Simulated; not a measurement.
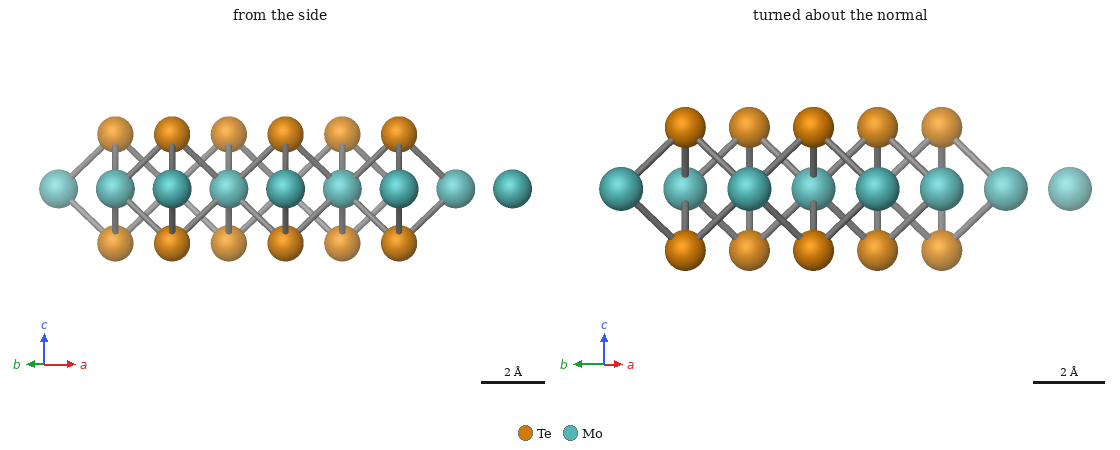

A ball-and-stick picture of a periodic sheet, seen from the side and turned about the normal. The surface normal points up in side views; the vacuum is left out. 3×2 cells are drawn in the plane, with atoms at the edges repeated.

The cell holds 2 Te, 1 Mo.

### How is each face terminated?

The top face ends in Te, the bottom face in Te. The two faces are alike.

### What is the slab's thickness, atom centre to atom centre?

About 3.5 Å from the lowest to the highest atom.

### Give the sequence of planes from the top.

Three planes: Te / Mo / Te.

### Describe the bonding.

About every Te there are three Mo in a trigonal pyramidal arrangement at about 2.7 Å. Each Mo atom is coordinated by six Te in a trigonal prismatic arrangement at about 2.7 Å. The bonds build Te2Mo layers parallel to the surface.

The structure was taken from a structure listed in the Materials Project. It was relaxed with the program, DFT LDA, scalar-relativistic, plane waves, PAW under a constraint or pressure on the cell, so some stress remains.

The LDA cell relaxation behind this (3 atoms in its input) needed 2.1 min (wall time) on one thread of Intel Xeon at 2.5 GHz (Skylake/Cascade Lake), with a peak memory of 0.5 GiB. The host was shared, so the time is rough. The program was a development build.
